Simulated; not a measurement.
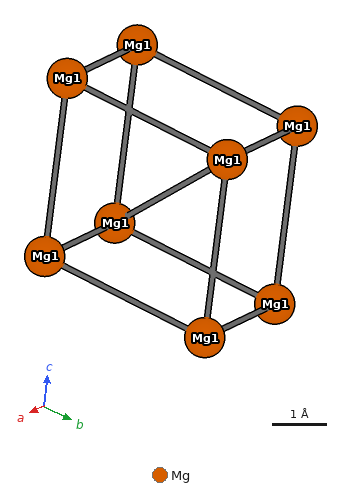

The input geometry (ball-and-stick view of the cell of the calculation, seen at an oblique angle; atoms are numbered from 1 in the order of the input).

Mg: single-point calculation

Mg (I4/mmm, 1 atom in the cell), computed with DFT PBEsol, scalar-relativistic, plane waves, PAW, no spin polarisation.

The structure derives from a Materials Project entry. Figures and captions count atoms from 1; the log counts them from 0 in places.

### Input
```yaml
crystal:
  lattice:
    - [-1.9495, 1.9495, 1.9018]
    - [1.9495, -1.9495, 1.9018]
    - [1.9495, 1.9495, -1.9018]
  atoms:
    - { symbol: Mg, position: [0.0, 0.0, 0.0] }
basis:
  ecutwfc: 520.0
kpoints:
  mp_grid: { grid: [18, 18, 18] }
hamiltonian:
  xc: pbesol
scf:
  occupations: { method: gaussian, width: 0.15 }
output:
  forces: true
  stress: true
  eigenvalues: true
```

Run as:
```bash
dft run input.yaml --threads 1 --pin off --max-ram 2048MiB --backend cpu --events-out ev --progress --plain --runs-dir out
```

### The program's output
```
Engine: dft, aarch64-unknown-linux-gnu
Pseudopotentials: kind: paw
Pseudopotential: Mg, paw, valence charge 10, recommended cutoff 420 eV (normal), Mg.paw
Functional definition: PBEsol
  exchange = pbesol_x
  correlation = pbesol_c
Crystal: 1 atoms, lattice volume = 28.912 Å³
Basis set: ecut = 520 eV, 775 PW (Γ), exchange–correlation on 50×50×50 points (8 copies of the dense FFT grid, shifted against one another)
Bands: 9, of which v1, the nominal top of the filled ones, is band 5 counted from 1 (4 counted from 0)
Symmetry: 16 space group operations
Space group: I4/mmm (ITA 139), of the structure as read, at distance tolerance 3.1e-5 Å
k-points: 480 of 5832
Non-local potential: Mg, projectors of the file, l = 0: 3, l = 1: 2, l = 2: 1
PAW form: soft (Blöchl's): semilocal exchange-correlation on the pseudo side does not see the compensation charge
PAW frozen core: Mg, regenerated for the run's functional, and the local potential with it (the file was generated under x = pbe(κ = 0.804, μ = 0.2195149727645171), c = pbe(β = 0.06672455060314922))
PAW one-centre angular grid: Mg, 110 points (default); XC on 64 Gauss nodes
Initial density: superposition of atomic densities (neutral atoms: chi_scale 0, normalization atom), corrected by the library's trained network
Initial wavefunctions: pseudopotential atomic-orbital guess
Functional: x = pbesol(κ = 0.804, μ = 0.12345679012345678), c = pbesol(β = 0.046)
SCF iter   1: F=—  HF=-1911.889170 eV  |F-HF|=—  |Δ(HF+E_count)|=         —  Δρ=1.21e-3  dr2=1.43e-4  ethr=1.77e-3  ⟨swp⟩=5.1  Hψ=29854  notcnv=0
preconditioner: auto → none  [metal: Δε(μ)=0.024 eV  Ē_g=8.641 eV  σ=0.150 eV  W_gap=0.09  n_scr=4 (ndim 8)  ℏωp=9.8 eV  f_vac=0.000  D(μ)=0.50/eV (n_scr^D=0)  sad-step TF]
SCF iter   2: F=—  HF=-1911.888967 eV  |F-HF|=—  |Δ(HF+E_count)|=   2.03e-4  Δρ=6.27e-4  dr2=4.37e-5  ethr=1.43e-6  ⟨swp⟩=2.2  Hψ=10560  notcnv=0
SCF iter   3: F=—  HF=-1911.888936 eV  |F-HF|=—  |Δ(HF+E_count)|=   3.11e-5  Δρ=1.53e-4  dr2=2.63e-6  ethr=4.37e-7  ⟨swp⟩=2.0  Hψ=6335  notcnv=0
SCF iter   4: F=—  HF=-1911.888934 eV  |F-HF|=—  |Δ(HF+E_count)|=   1.63e-6  Δρ=1.31e-4  dr2=1.43e-6  ethr=2.63e-8  ⟨swp⟩=2.0  Hψ=6708  notcnv=0
SCF iter   5: F=—  HF=-1911.888933 eV  |F-HF|=—  |Δ(HF+E_count)|=   1.47e-6  Δρ=7.26e-5  dr2=4.32e-7  ethr=1.43e-8  ⟨swp⟩=2.0  Hψ=5786  notcnv=0
SCF iter   6: F=-1911.888932 eV  HF=-1911.888932 eV  |F-HF|=8.34e-8  |Δ(HF+E_count)|=   6.05e-7  Δρ=2.05e-5  dr2=3.46e-8  ethr=1.00e-9  ⟨swp⟩=3.2  Hψ=16552  notcnv=0
SCF 1 converged in 6 iterations: F = -1911.888932 eV  dr2 = 3.46e-8
  greatest PAW one-centre occupation: 1.000 electrons in one spin orbital (limit 2), on the Mg atom at site 0 (counted from 0), in its partial waves of l = 0
SCF converged after 6 iterations
Free energy (F): -1911.888932 eV
Harris-Foulkes:  -1911.888932 eV  (|F-HF|=8.34e-8)
Internal energy: -1911.883316 eV  (E = F + TS)
E sigma→0 (E₀):  -1911.886124 eV
Entropy (-TS):   -0.005616 eV (-5.616 meV/atom)
Fermi energy:    3.924293 eV
--- Per-component energies (eV) ---
  E_band       = -375.533153
  E_kinetic    = 73.475824
  E_local      = -1708.424632  (includes V_loc(G=0)·N_el)
  E_nonlocal   = 96.496349
  E_hartree    = 613.136096
  E_xc         = -27.174884
  E_vxc        = -35.204155  (∫ρ·V_xc dr)
  E_paw        = -281.873228  (= ΣΔE_a)
  E_vpaw       = -28.156074  (= ΣTr[D̂ρ^β])
  E_aug_tail   = -0.000002  (compensation charges beyond the density's cutoff)
  E_ewald      = -677.577703
  E_core_change = 0.058862  (= ΣΔE_core)
  E_smearing   = -0.005616  (= −TS)
  E_closure    = -0.000000  (closes the sum)
  Σ components = -1911.888932   (vs F -1911.888932, Δ=0.00e0)
--- Forces (eV/Å), atoms counted from 1 ---
  atom   1  Mg     0.00000000    -0.00000000    -0.00000000
  max |Σ_I F_I| component: 4.93e-32 eV/Å
--- Stress (GPa, compression-positive) ---
       -5.419256      -0.000000      -0.000000
       -0.000000      -5.419256      -0.000000
       -0.000000      -0.000000      -5.570204
  P = ⅓ Tr σ = -5.4696 GPa (-54.696 kbar)
--- Band table (eV; the first three rows and the last of 480) ---
  k-point 0: bands = ["-72.1225", "-39.0570", "-39.0570", "-39.0555", "-2.0925", "15.1900", "15.6129", "15.6129", "16.1372"]
  k-point 1: bands = ["-72.1225", "-39.0574", "-39.0570", "-39.0556", "-2.0312", "14.2342", "15.0394", "15.3092", "15.9539"]
  k-point 2: bands = ["-72.1224", "-39.0585", "-39.0569", "-39.0560", "-1.8475", "12.6417", "14.3059", "14.6841", "15.4427"]
  k-point 479: bands = ["-72.1208", "-39.0672", "-39.0672", "-39.0651", "6.9987", "6.9987", "7.4828", "7.7262", "7.8824"]
```

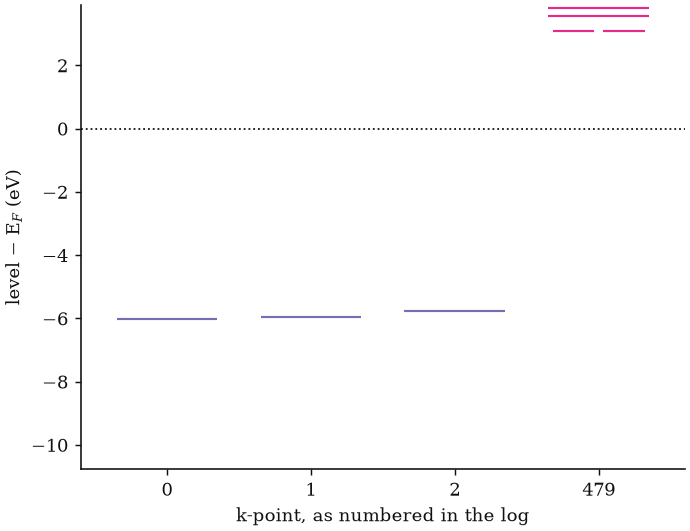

Kohn–Sham levels near the Fermi level (dotted) at the few k-points that the log prints; levels within 0.02 eV of each other stand side by side. The system is metallic on the full mesh.

### Results in brief

- outcome: converged
- space group (tolerance 0.01 Å): I4/mmm (139)
- electrons treated: 10
- free energy: −1911.8889 eV
- Fermi energy: 3.924 eV
- gap on the k-point mesh: none (metallic)
- pressure: −5.47 GPa
- largest force (length of the vector): under 0.001 eV/Å
- hardware: 1 thread of Arm Neoverse N1, 98 GiB of memory available, shared host
- wall time: 14 s
- peak memory: 0.43 GiB

### Remarks

The cell is under a tension of 5.5 GPa at this level, so it is not at its equilibrium volume.
